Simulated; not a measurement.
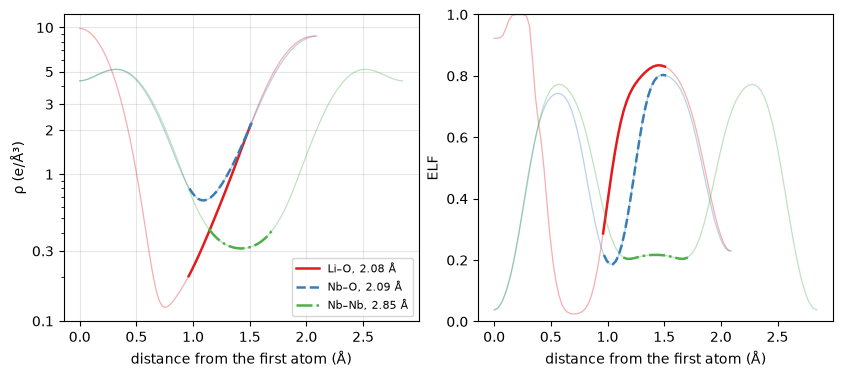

*LiNbO₂. Valence charge density (pseudo) and ELF along straight lines between neighbouring atoms. Thin, pale parts lie inside the atomic spheres.*

Space group P6₃/mmc; a point of a scan over the structure, not its minimum; changed on purpose from its base cell (mode 8 frozen in at +0.000 Å, equal normal strain along x, y and z -0.0250); not relaxed (largest force 1.0 eV/Å); computed pressure about 19 GPa in this cell; PAW files of the earlier set (soft_1).

Method: DFT PBE, scalar-relativistic, plane waves, PAW.

Core electrons are frozen (PAW), and the valence fields are smoothed inside the atomic spheres.

```
CELL_PARAMETERS angstrom
2.84720 0.00000 0.00000
-1.42360 2.46575 0.00000
0.00000 0.00000 10.26683
ATOMIC_POSITIONS crystal
Li 0.00000 0.00000 0.00000
Li 0.00000 0.00000 0.50000
Nb 0.33333 0.66667 0.75000
Nb 0.66667 0.33333 0.25000
O 0.33333 0.66667 0.12378
O 0.66667 0.33333 0.62378
O 0.33333 0.66667 0.37622
O 0.66667 0.33333 0.87622
```

Question: What can be read from the curves?

Answer: Li–O (2.08 Å): ρ at the midpoint is about 0.27 e/Å³; the ELF peaks at about 0.85 in the valence shell of O, 0.6 Å from its nucleus, and falls to about 0 next to Li; a closed-shell, largely ionic contact.
Nb–O (2.09 Å): ρ is about 0.68 e/Å³ halfway; the ELF peaks at about 0.80 in the valence shell of O, 0.6 Å from its nucleus, and drops to about 0.20 between the two atoms; no shared electron pair shows on this line.
Nb–Nb (2.85 Å): ρ is about 0.31 e/Å³ halfway; the ELF is about 0.20 at the midpoint; no localised pair shows between them.

Time and hardware: the PBE single point behind this (8 atoms in its input) took 5.5 s of wall time on 2 threads of Arm Neoverse V2, with a peak memory of 0.46 GiB. The command was `dft run input.yaml --threads 2 --pin off --max-ram 4096MiB --backend cpu --events-out ev --progress --plain --runs-dir out`. The host was shared with other jobs. The program was a development build.
